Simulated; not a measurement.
# Geometry relaxation, with input and output: GdHO₂ (part 1 of 3)

- system: GdHO₂ (disordered cell, 16 atoms in the cell)
- method: DFT PBEsol, scalar-relativistic, plane waves, PAW, spin-polarised

The structure derives from a Materials Project entry. It belongs to a series of runs on one base structure; here: the quenched cell relaxed, volume free. Figures and captions count atoms from 1; the log counts them from 0 in places.

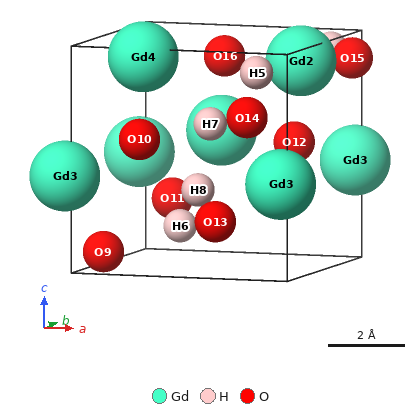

**Figure 1.** The starting structure (spheres-only view of the cell of the calculation, seen slightly off an axis; atoms are numbered from 1 in the order of the input). An atom can appear more than once, as a periodic image.

### Input
```yaml
crystal:
  lattice:
    - [6.0467850686, 0.0, 0.0]
    - [0.0, 6.0467850686, 0.0]
    - [0.0, 0.0, 6.0467850686]
  atoms:
    - { symbol: Gd, position: [0.4686855361, 0.6585310827, 0.5763022623], spin: 7.47 }
    - { symbol: Gd, position: [0.8858420087, 0.5151123665, 0.913075711], spin: 7.47 }
    - { symbol: Gd, position: [0.9683380036, 0.0037283052, 0.4261572488], spin: 7.47 }
    - { symbol: Gd, position: [0.3160746988, 0.0488576848, 0.9597410886], spin: 7.47 }
    - { symbol: H, position: [0.8626752482, 0.986142624, 0.9170750466] }
    - { symbol: H, position: [0.2821600585, 0.6421521897, 0.1500641294] }
    - { symbol: H, position: [0.5799006952, 0.1842402759, 0.6592774078] }
    - { symbol: H, position: [0.534130904, 0.1517391495, 0.3699912283] }
    - { symbol: O, position: [0.0568836037, 0.2661819214, 0.0680363717] }
    - { symbol: O, position: [0.2977416774, 0.0510777049, 0.5945609265] }
    - { symbol: O, position: [0.2056931218, 0.7598900045, 0.2563828358] }
    - { symbol: O, position: [0.7795526995, 0.7328849588, 0.5275548618] }
    - { symbol: O, position: [0.6292868282, 0.1099156537, 0.2377333922] }
    - { symbol: O, position: [0.7176809125, 0.2782569594, 0.6819475028] }
    - { symbol: O, position: [0.9897434575, 0.9026097385, 0.8878232979] }
    - { symbol: O, position: [0.4795370624, 0.6666474807, 0.903411281] }
basis:
  ecutwfc: 420
kpoints:
  mp_grid: { grid: [1, 1, 1] }
hamiltonian:
  xc: pbesol
scf:
  occupations: { method: gaussian, width: 0.05 }
  lower_state_search: "off"
output:
  forces: true
  stress: true
  eigenvalues: true
  populations: true
  hubbard: { sites: [{ species: Gd, l: f }] }
magnetization:
  spin_polarized: true
relax:
  adjacent_minimum: "off"
  f_tol: 0.05
  max_steps: 45
  cell: { stress_tol: 0.3, fix: [shape] }
```

Command:
```bash
dft run input.yaml --threads 8 --pin off --max-ram 14336MiB --backend cpu --events-out ev --progress --plain --runs-dir out
```

### Output
```
Gd: projections on atomic orbitals take those of the free atom [Kr 4d10] 4f7 5s2 5p6 5d1 6s2, of charge +0.00 (hamiltonian.pseudopotentials.projection_atoms); the dataset's partial waves leave at most 2.5e-4 of an orbital's norm unspanned inside its sphere
Engine: dft, aarch64-unknown-linux-gnu
Pseudopotentials: kind: paw
Pseudopotential: Gd, paw, valence charge 18, recommended cutoff 420 eV (normal), Gd.paw
Pseudopotential: H, paw, valence charge 1, recommended cutoff 420 eV (normal), H.paw
Pseudopotential: O, paw, valence charge 6, recommended cutoff 420 eV (normal), O.paw
Functional definition: PBEsol
  exchange = pbesol_x
  correlation = pbesol_c
Crystal: 16 atoms, lattice volume = 221.092 Å³
Basis set: ecut = 420 eV, 4385 PW (Γ), exchange–correlation on 90×90×90 points (8 copies of the dense FFT grid, shifted against one another)
Bands: 93, of which v1, the nominal top of the filled ones, is band 62 counted from 1 (61 counted from 0)
Symmetry: 1 space group operations
Space group: P1 (ITA 1), of the structure as read, at distance tolerance 6.0e-5 Å
Magnetic group: BNS 1.1 (UNI 1), of the structure as read, at distance tolerance 6.0e-5 Å
k-points: 1
Non-local potential: Gd, projectors of the file, l = 0: 3, l = 1: 2, l = 2: 2, l = 3: 3
Non-local potential: H, projectors of the file, l = 0: 2, l = 1: 1
Non-local potential: O, projectors of the file, l = 0: 2, l = 1: 2, l = 2: 1
PAW form: soft (Blöchl's): semilocal exchange-correlation on the pseudo side does not see the compensation charge
PAW frozen core: Gd, regenerated for the run's functional, and the local potential with it (the file was generated under x = pbe(κ = 0.804, μ = 0.2195149727645171), c = pbe(β = 0.06672455060314922))
PAW frozen core: O, regenerated for the run's functional, and the local potential with it (the file was generated under x = pbe(κ = 0.804, μ = 0.2195149727645171), c = pbe(β = 0.06672455060314922))
PAW one-centre angular grid: Gd, 590 points (default); XC on 64 Gauss nodes
PAW one-centre angular grid: H, 110 points (default); XC on 64 Gauss nodes
PAW one-centre angular grid: O, 110 points (default); XC on 64 Gauss nodes
Initial density: superposition of atomic densities (chi_scale 0.1, normalization cell, long waves kept (reshape's long-wave potential 0.08 eV rms))
Starting moments: Σ|m| = 29.88 μB on 4 of 16 sites
Initial wavefunctions: pseudopotential atomic-orbital guess
Functional: x = pbesol(κ = 0.804, μ = 0.12345679012345678), c = pbesol(β = 0.046)
SCF iter   1: F=—  HF=-41494.738347 eV  |F-HF|=—  |Δ(HF+E_count)|=         —  Δρ=4.69e-1 (↑2.36e-1 ↓4.69e-1)  dr2=1.24e3  dr2_m=5.57e1  M=12.000 μB ∫|m|=12.181 μB  β_m=0.03  ethr=3.10e-3  ⟨swp⟩=6.0  Hψ=613  notcnv=0
Mixer restart at iter 1: flushing history
preconditioner: auto → Resta (q_TF=auto, 2.478 Å⁻¹)  ε∞=6.3  [insulator: Δε(μ)=0.063 eV  Ē_g=11.726 eV  σ=0.050 eV  W_gap=0.63  n_scr=56 (ndim 8)  ℏωp=26.9 eV  f_vac=0.017  D(μ)=21.57/eV (n_scr^D=256)  ε∞_Penn≈6.3]
spin=Collinear: Resta preconditioning applied to the charge; magnetization (m = ρ↑ − ρ↓) channel mixes plain (no charge-response kernel on spin).
SCF iter   2: F=—  HF=-41471.588851 eV  |F-HF|=—  |Δ(HF+E_count)|=    2.31e1  Δρ=2.89e-1 (↑1.96e-1 ↓2.89e-1)  dr2=3.87e2  dr2_m=5.75e1  M=22.039 μB ∫|m|=22.413 μB  β_m=0.03  ethr=3.10e-3  ⟨swp⟩=3.5  Hψ=375  notcnv=0  defer=32
Mixer restart at iter 2: flushing history
SCF iter   3: F=—  HF=-41468.162228 eV  |F-HF|=—  |Δ(HF+E_count)|=    3.43e0  Δρ=1.79e-1 (↑1.79e-1 ↓1.69e-1)  dr2=2.60e1  dr2_m=5.80e1  M=27.986 μB ∫|m|=28.010 μB  β_m=0.18  ethr=3.10e-3  ⟨swp⟩=3.5  Hψ=358  notcnv=0  defer=30
Mixer restart at iter 3: flushing history
SCF iter   4: F=—  HF=-41467.801953 eV  |F-HF|=—  |Δ(HF+E_count)|=   3.60e-1  Δρ=1.54e-1 (↑1.50e-1 ↓1.54e-1)  dr2=1.40e1  dr2_m=4.52e1  M=28.000 μB ∫|m|=28.053 μB  β_m=0.31  ethr=3.10e-3  ⟨swp⟩=1.5  Hψ=212  notcnv=0  defer=30
Mixer restart at iter 4: flushing history
SCF iter   5: F=—  HF=-41466.534402 eV  |F-HF|=—  |Δ(HF+E_count)|=    1.27e0  Δρ=1.16e-1 (↑1.08e-1 ↓1.16e-1)  dr2=1.05e1  dr2_m=2.41e1  M=28.000 μB ∫|m|=28.041 μB  β_m=0.55  ethr=3.10e-3  ⟨swp⟩=2.5  Hψ=265  notcnv=0  defer=29
Mixer restart at iter 5: flushing history
SCF iter   6: F=—  HF=-41464.207361 eV  |F-HF|=—  |Δ(HF+E_count)|=    2.33e0  Δρ=6.40e-2 (↑5.56e-2 ↓6.40e-2)  dr2=7.45e0  dr2_m=6.21e0  M=28.000 μB ∫|m|=28.017 μB  β_m=0.73  ethr=3.10e-3  ⟨swp⟩=2.5  Hψ=312  notcnv=0  defer=29
Mixer restart at iter 6: flushing history
SCF iter   7: F=—  HF=-41464.781867 eV  |F-HF|=—  |Δ(HF+E_count)|=   5.75e-1  Δρ=2.95e-2 (↑2.56e-2 ↓2.95e-2)  dr2=5.10e0  dr2_m=8.02e-1  M=28.000 μB ∫|m|=28.008 μB  β_m=0.27  ethr=3.10e-3  ⟨swp⟩=2.0  Hψ=246  notcnv=0  defer=29
Mixer restart at iter 7: flushing history
spin-set hold released at iteration 7 (site moments contracting): the magnetisation degrees of freedom join the quasi-Newton model from the next iteration; the mixer history was flushed
SCF iter   8: F=—  HF=-41469.905986 eV  |F-HF|=—  |Δ(HF+E_count)|=    5.12e0  Δρ=2.36e-2 (↑1.95e-2 ↓2.36e-2)  dr2=3.20e0  dr2_m=4.85e-1  M=28.000 μB ∫|m|=28.011 μB  β_m=0.30  ethr=3.10e-3  ⟨swp⟩=2.0  Hψ=188  notcnv=0  defer=29
SCF iter   9: F=—  HF=-41475.452244 eV  |F-HF|=—  |Δ(HF+E_count)|=    5.55e0  Δρ=5.54e-3 (↑5.54e-3 ↓4.95e-3)  dr2=2.65e-1  dr2_m=5.37e-3  M=28.000 μB ∫|m|=28.042 μB  β_m=0.60  ethr=2.58e-3  ⟨swp⟩=3.0  Hψ=336  notcnv=0  defer=29
SCF iter  10: F=—  HF=-41475.498215 eV  |F-HF|=—  |Δ(HF+E_count)|=   4.60e-2  Δρ=4.45e-3 (↑3.87e-3 ↓4.45e-3)  dr2=1.72e-1  dr2_m=2.76e-3  M=28.000 μB ∫|m|=28.073 μB  β_m=0.77  ethr=2.13e-4  ⟨swp⟩=2.5  Hψ=339  notcnv=0  defer=29
SCF iter  11: F=—  HF=-41475.536229 eV  |F-HF|=—  |Δ(HF+E_count)|=   3.80e-2  Δρ=3.27e-3 (↑3.27e-3 ↓3.24e-3)  dr2=9.47e-2  dr2_m=1.81e-4  M=28.000 μB ∫|m|=28.059 μB  β_m=0.64  ethr=1.39e-4  ⟨swp⟩=3.0  Hψ=332  notcnv=0  defer=29
SCF iter  12: F=—  HF=-41475.512841 eV  |F-HF|=—  |Δ(HF+E_count)|=   2.34e-2  Δρ=6.98e-4 (↑6.63e-4 ↓6.98e-4)  dr2=9.41e-3  dr2_m=3.07e-5  M=28.000 μB ∫|m|=28.084 μB  β_m=0.82  ethr=7.64e-5  ⟨swp⟩=2.5  Hψ=328  notcnv=0  defer=29
SCF iter  13: F=—  HF=-41475.519151 eV  |F-HF|=—  |Δ(HF+E_count)|=   6.31e-3  Δρ=6.51e-4 (↑6.51e-4 ↓6.13e-4)  dr2=3.66e-3  dr2_m=2.85e-5  M=28.000 μB ∫|m|=28.085 μB  β_m=0.78  ethr=7.59e-6  ⟨swp⟩=2.0  Hψ=319  notcnv=0  defer=29
SCF iter  14: F=—  HF=-41475.520283 eV  |F-HF|=—  |Δ(HF+E_count)|=   1.13e-3  Δρ=2.11e-4 (↑2.11e-4 ↓1.84e-4)  dr2=3.93e-4  dr2_m=3.01e-6  M=28.000 μB ∫|m|=28.084 μB  β_m=0.75  ethr=2.95e-6  ⟨swp⟩=2.0  Hψ=309  notcnv=0  defer=29
SCF iter  15: F=—  HF=-41475.520426 eV  |F-HF|=—  |Δ(HF+E_count)|=   1.43e-4  Δρ=1.11e-4 (↑1.11e-4 ↓1.03e-4)  dr2=1.29e-4  dr2_m=9.01e-7  M=28.000 μB ∫|m|=28.085 μB  β_m=0.72  ethr=3.17e-7  ⟨swp⟩=2.0  Hψ=308  notcnv=0  defer=29
SCF iter  16: F=—  HF=-41475.520469 eV  |F-HF|=—  |Δ(HF+E_count)|=   4.38e-5  Δρ=4.94e-5 (↑4.94e-5 ↓4.89e-5)  dr2=4.13e-5  dr2_m=1.57e-7  M=28.000 μB ∫|m|=28.085 μB  β_m=0.84  ethr=1.04e-7  ⟨swp⟩=2.0  Hψ=281  notcnv=0  defer=29
SCF iter  17: F=—  HF=-41475.520453 eV  |F-HF|=—  |Δ(HF+E_count)|=   1.66e-5  Δρ=3.78e-5 (↑3.78e-5 ↓3.77e-5)  dr2=1.48e-5  dr2_m=2.31e-8  M=28.000 μB ∫|m|=28.085 μB  β_m=0.83  ethr=3.33e-8  ⟨swp⟩=2.0  Hψ=240  notcnv=0  defer=29
SCF iter  18: F=—  HF=-41475.520458 eV  |F-HF|=—  |Δ(HF+E_count)|=   5.39e-6  Δρ=2.45e-5 (↑2.45e-5 ↓2.44e-5)  dr2=5.53e-6  dr2_m=5.25e-9  M=28.000 μB ∫|m|=28.085 μB  β_m=0.74  ethr=1.20e-8  ⟨swp⟩=2.0  Hψ=259  notcnv=0  defer=29
SCF iter  19: F=—  HF=-41475.520459 eV  |F-HF|=—  |Δ(HF+E_count)|=   3.81e-7  Δρ=5.20e-6 (↑5.20e-6 ↓4.93e-6)  dr2=3.40e-7  dr2_m=3.41e-9  M=28.000 μB ∫|m|=28.085 μB  β_m=0.79  ethr=4.46e-9  ⟨swp⟩=2.0  Hψ=238  notcnv=0  defer=29
SCF iter  20: F=—  HF=-41475.520459 eV  |F-HF|=—  |Δ(HF+E_count)|=   1.29e-7  Δρ=4.66e-6 (↑4.54e-6 ↓4.66e-6)  dr2=1.85e-7  dr2_m=3.19e-10  M=28.000 μB ∫|m|=28.085 μB  β_m=0.67  ethr=2.74e-10  ⟨swp⟩=2.5  Hψ=283  notcnv=0  defer=29
SCF iter  21: F=-41475.520459 eV  HF=-41475.520459 eV  |F-HF|=7.73e-9  |Δ(HF+E_count)|=   1.79e-8  Δρ=1.90e-6 (↑1.59e-6 ↓1.90e-6)  dr2=3.85e-8  dr2_m=1.91e-10  M=28.000 μB ∫|m|=28.085 μB  ethr=8.06e-11  ⟨swp⟩=13.0  Hψ=1020  notcnv=0
SCF 1 converged in 21 iterations: F = -41475.520459 eV  dr2 = 3.85e-8
  greatest PAW one-centre occupation: 0.999 electrons in one spin orbital (limit 2), on the Gd atom at site 0 (counted from 0), in its partial waves of l = 0
relax step   1: F+E_penalty+E_count = -41475.52045876 eV  Δ(F+E_penalty+E_count) = +0.000e0 eV  max|allowed force component| = 2.750e0 eV/Å  Δτ_max = 0.0000 Å  P = -2.364 GPa  Ω = 221.092 Å³  fix = [alpha, beta, gamma, b/a, c/a]  reactions: b/a -3.498, c/a +3.031 GPa; alpha -2.414, beta +2.820, gamma -3.920 GPa/rad  (21 SCF iters, dr2 threshold 1.00e-7 eV, accepted)
Crystal: 16 atoms, lattice volume = 207.990 Å³
Basis set: ecut = 420 eV, 4067 PW (Γ), exchange–correlation on 90×90×90 points (8 copies of the dense FFT grid, shifted against one another)
Initial density: handed on by an earlier stage of this run
Starting moments: Σ|m| = 29.88 μB on 4 of 16 sites; this step starts from the density that it was given
Initial wavefunctions: those handed on with the density
iter 1 solved again at ethr=7.16e-4 eV; its pass at ethr=3.10e-3 eV (dr2=8.88e-1 eV) is discarded
SCF iter   1: F=—  HF=-41472.519720 eV  |F-HF|=—  |Δ(HF+E_count)|=         —  Δρ=8.98e-2 (↑7.84e-2 ↓8.98e-2)  dr2=9.08e-1  dr2_m=1.32e1  M=28.000 μB ∫|m|=28.142 μB  β_m=0.30  ethr=7.16e-4  ⟨swp⟩=2.5  Hψ=1027  notcnv=0
preconditioner: auto → Resta (q_TF=auto, 2.503 Å⁻¹)  ε∞=5.9  [insulator: Δε(μ)=2.541 eV  Ē_g=12.556 eV  σ=0.050 eV  W_gap=1.00  n_scr=56 (ndim 8)  ℏωp=27.7 eV  f_vac=0.110  D(μ)=0.00/eV (n_scr^D=0)  ε∞_Penn≈5.9]
spin=Collinear: Resta preconditioning applied to the charge; magnetization (m = ρ↑ − ρ↓) channel mixes plain (no charge-response kernel on spin).
SCF iter   2: F=—  HF=-41474.621944 eV  |F-HF|=—  |Δ(HF+E_count)|=    2.10e0  Δρ=6.48e-2 (↑5.64e-2 ↓6.48e-2)  dr2=4.19e-1  dr2_m=6.88e0  M=28.000 μB ∫|m|=28.122 μB  β_m=0.65  ethr=7.16e-4  ⟨swp⟩=2.5  Hψ=386  notcnv=0
SCF iter   3: F=—  HF=-41476.957869 eV  |F-HF|=—  |Δ(HF+E_count)|=    2.34e0  Δρ=2.84e-3 (↑2.77e-3 ↓2.84e-3)  dr2=4.51e-2  dr2_m=2.00e-3  M=28.000 μB ∫|m|=28.086 μB  β_m=0.60  ethr=3.38e-4  ⟨swp⟩=4.0  Hψ=437  notcnv=0
SCF iter   4: F=—  HF=-41476.943883 eV  |F-HF|=—  |Δ(HF+E_count)|=   1.40e-2  Δρ=1.01e-3 (↑8.07e-4 ↓1.01e-3)  dr2=4.76e-3  dr2_m=4.33e-4  M=28.000 μB ∫|m|=28.075 μB  β_m=0.67  ethr=3.63e-5  ⟨swp⟩=2.5  Hψ=400  notcnv=0  defer=13
SCF iter   5: F=—  HF=-41476.943485 eV  |F-HF|=—  |Δ(HF+E_count)|=   3.99e-4  Δρ=4.12e-4 (↑4.12e-4 ↓3.99e-4)  dr2=1.36e-3  dr2_m=5.20e-5  M=28.000 μB ∫|m|=28.073 μB  β_m=0.70  ethr=3.84e-6  ⟨swp⟩=2.0  Hψ=328  notcnv=0  defer=13
SCF iter   6: F=—  HF=-41476.943519 eV  |F-HF|=—  |Δ(HF+E_count)|=   3.46e-5  Δρ=2.58e-4 (↑2.18e-4 ↓2.58e-4)  dr2=5.02e-4  dr2_m=4.81e-6  M=28.000 μB ∫|m|=28.071 μB  β_m=0.66  ethr=1.10e-6  ⟨swp⟩=2.5  Hψ=289  notcnv=0  defer=13
SCF iter   7: F=—  HF=-41476.943522 eV  |F-HF|=—  |Δ(HF+E_count)|=   2.98e-6  Δρ=7.59e-5 (↑7.41e-5 ↓7.59e-5)  dr2=8.48e-5  dr2_m=6.53e-7  M=28.000 μB ∫|m|=28.070 μB  β_m=0.83  ethr=4.05e-7  ⟨swp⟩=2.0  Hψ=239  notcnv=0  defer=13
SCF iter   8: F=—  HF=-41476.943576 eV  |F-HF|=—  |Δ(HF+E_count)|=   5.41e-5  Δρ=7.23e-5 (↑7.19e-5 ↓7.23e-5)  dr2=4.34e-5  dr2_m=1.23e-7  M=28.000 μB ∫|m|=28.070 μB  β_m=0.70  ethr=6.84e-8  ⟨swp⟩=2.5  Hψ=263  notcnv=0  defer=13
SCF iter   9: F=—  HF=-41476.943578 eV  |F-HF|=—  |Δ(HF+E_count)|=   1.93e-6  Δρ=1.70e-5 (↑1.52e-5 ↓1.70e-5)  dr2=3.54e-6  dr2_m=3.35e-8  M=28.000 μB ∫|m|=28.070 μB  β_m=0.79  ethr=3.50e-8  ⟨swp⟩=2.0  Hψ=243  notcnv=0  defer=13
SCF iter  10: F=-41476.943582 eV  HF=-41476.943582 eV  |F-HF|=2.58e-7  |Δ(HF+E_count)|=   3.46e-6  Δρ=1.40e-5 (↑1.40e-5 ↓1.33e-5)  dr2=1.55e-6  dr2_m=6.53e-9  M=28.000 μB ∫|m|=28.070 μB  ethr=1.29e-9  ⟨swp⟩=11.0  Hψ=955  notcnv=0
SCF 2 converged in 10 iterations: F = -41476.943582 eV  dr2 = 1.55e-6
  greatest PAW one-centre occupation: 0.999 electrons in one spin orbital (limit 2), on the Gd atom at site 3 (counted from 0), in its partial waves of l = 0
relax step   2: F+E_penalty+E_count = -41476.94358156 eV  Δ(F+E_penalty+E_count) = -1.423e0 eV  max|allowed force component| = 1.311e0 eV/Å  Δτ_max = 0.1948 Å  P = +0.052 GPa  Ω = 207.990 Å³  energy of the carried Pulay correction = +3.819e-2 eV  fix = [alpha, beta, gamma, b/a, c/a]  reactions: b/a -3.162, c/a +2.969 GPa; alpha -2.457, beta +1.405, gamma -4.438 GPa/rad  (10 SCF iters, dr2 threshold 1.60e-6 eV, accepted)
[... from here on the SCF iterations and repeated set-up lines of each step are left out, up to the last step ...]
SCF 3 converged in 10 iterations: F = -41477.421257 eV  dr2 = 9.46e-7
relax step   3: F+E_penalty+E_count = -41477.42125679 eV  Δ(F+E_penalty+E_count) = -4.777e-1 eV  max|allowed force component| = 9.151e-1 eV/Å  Δτ_max = 0.1752 Å  P = +1.060 GPa  Ω = 201.511 Å³  energy of the carried Pulay correction = +5.795e-2 eV  fix = [alpha, beta, gamma, b/a, c/a]  reactions: b/a -4.154, c/a +3.730 GPa; alpha -2.804, beta +0.134, gamma -4.589 GPa/rad  (10 SCF iters, dr2 threshold 1.60e-6 eV, accepted)
SCF 4 converged in 9 iterations: F = -41477.850226 eV  dr2 = 1.45e-6
relax step   4: F+E_penalty+E_count = -41477.85022646 eV  Δ(F+E_penalty+E_count) = -4.290e-1 eV  max|allowed force component| = 9.610e-1 eV/Å  Δτ_max = 0.1947 Å  P = -0.492 GPa  Ω = 200.693 Å³  energy of the carried Pulay correction = +6.049e-2 eV  fix = [alpha, beta, gamma, b/a, c/a]  reactions: b/a -4.387, c/a +4.110 GPa; alpha -0.959, beta +0.504, gamma -3.489 GPa/rad  (9 SCF iters, dr2 threshold 1.60e-6 eV, accepted)
SCF 5 converged in 9 iterations: F = -41478.257867 eV  dr2 = 2.97e-7
relax step   5: F+E_penalty+E_count = -41478.25786698 eV  Δ(F+E_penalty+E_count) = -4.076e-1 eV  max|allowed force component| = 1.106e0 eV/Å  Δτ_max = 0.1949 Å  P = -0.265 GPa  Ω = 199.558 Å³  energy of the carried Pulay correction = +6.402e-2 eV  fix = [alpha, beta, gamma, b/a, c/a]  reactions: b/a -4.522, c/a +3.984 GPa; alpha +0.052, beta +0.898, gamma -2.413 GPa/rad  (9 SCF iters, dr2 threshold 1.60e-6 eV, accepted)
SCF 6 converged in 9 iterations: F = -41478.670970 eV  dr2 = 2.73e-7
relax step   6: F+E_penalty+E_count = -41478.67096986 eV  Δ(F+E_penalty+E_count) = -4.131e-1 eV  max|allowed force component| = 1.051e0 eV/Å  Δτ_max = 0.1950 Å  P = -0.413 GPa  Ω = 198.443 Å³  energy of the carried Pulay correction = +6.752e-2 eV  fix = [alpha, beta, gamma, b/a, c/a]  reactions: b/a -4.744, c/a +3.948 GPa; alpha +0.381, beta +1.424, gamma -1.609 GPa/rad  (9 SCF iters, dr2 threshold 1.60e-6 eV, accepted)
SCF 7 converged in 9 iterations: F = -41479.029780 eV  dr2 = 5.57e-7
relax step   7: F+E_penalty+E_count = -41479.02978006 eV  Δ(F+E_penalty+E_count) = -3.588e-1 eV  max|allowed force component| = 5.451e-1 eV/Å  Δτ_max = 0.1950 Å  P = +0.031 GPa  Ω = 196.119 Å³  energy of the carried Pulay correction = +7.486e-2 eV  fix = [alpha, beta, gamma, b/a, c/a]  reactions: b/a -5.131, c/a +4.447 GPa; alpha +0.147, beta +2.021, gamma -1.408 GPa/rad  (9 SCF iters, dr2 threshold 1.60e-6 eV, accepted)
SCF 8 converged in 9 iterations: F = -41479.261149 eV  dr2 = 9.26e-7
relax step   8: F+E_penalty+E_count = -41479.26114907 eV  Δ(F+E_penalty+E_count) = -2.314e-1 eV  max|allowed force component| = 5.553e-1 eV/Å  Δτ_max = 0.2000 Å  P = +0.180 GPa  Ω = 194.262 Å³  energy of the carried Pulay correction = +8.079e-2 eV  fix = [alpha, beta, gamma, b/a, c/a]  reactions: b/a -5.553, c/a +4.812 GPa; alpha +0.135, beta +2.769, gamma -1.398 GPa/rad  (9 SCF iters, dr2 threshold 1.60e-6 eV, accepted)
SCF 9 converged in 9 iterations: F = -41479.414230 eV  dr2 = 4.38e-7
```

Run time: the PBEsol cell relaxation behind this (16 atoms in its input) took 35 s of wall time on 8 threads of Arm Neoverse N1, with a peak memory of 0.5 GiB. The host was shared with other jobs. The program was a development build.
